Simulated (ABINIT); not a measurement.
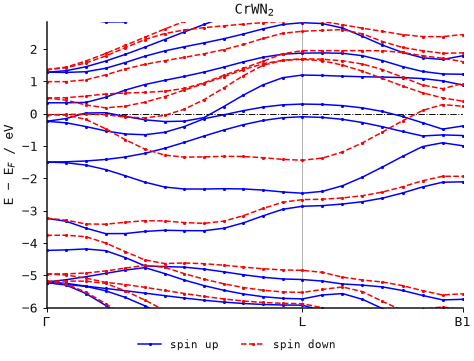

Band structure. Energies are counted from the Fermi level.

System: CrWN$_{2}$, space group R3m, 4 atoms in the primitive cell; a = 2.857 Å, c = 15.989 Å (hexagonal axes).

Method: PBEsol, JTH PAW PBE v2.0, collinear spin, ferromagnetic start, no spin-orbit coupling, 8×8×8 k mesh, 707 eV cutoff, Fermi-Dirac smearing of 0.05 eV (ABINIT 10.8.3 (patched build)).

> Is there a gap at the Fermi level?

A metal: bands cross the Fermi level along this path.

> Which levels at L lie nearest to the Fermi level?

At L the nearest levels lie 0.09 eV below and 0.30 eV above the Fermi level.

The run ends ferromagnetic, with 1.61 μB a cell. The PAW data sets were made with another functional. A cell with one magnetic atom can't hold antiferromagnetic order, which such compounds often take. Spin-orbit coupling is left out, which matters for W. The k mesh is thin for a metal, so its Fermi level is uncertain. The cell is at −8 GPa in this functional. The cell comes from a database of computed structures, and whether it is the stable form of this composition wasn't checked. Bands are joined in order of energy, so crossings between the computed points show as kinks or gaps. In reduced coordinates of the cell that was run, L is (0.5, 0, 0) and B1 is (0.5, 0.183, −0.183).

Time and hardware: the PBEsol band structure behind this (4 atoms in its input) took 4.9 min of wall time on 4 MPI ranks of Arm Neoverse V2. The command was `mpirun --bind-to none -np 4 abinit run.abi > log 2>&1`. The host was shared, so the time is rough.
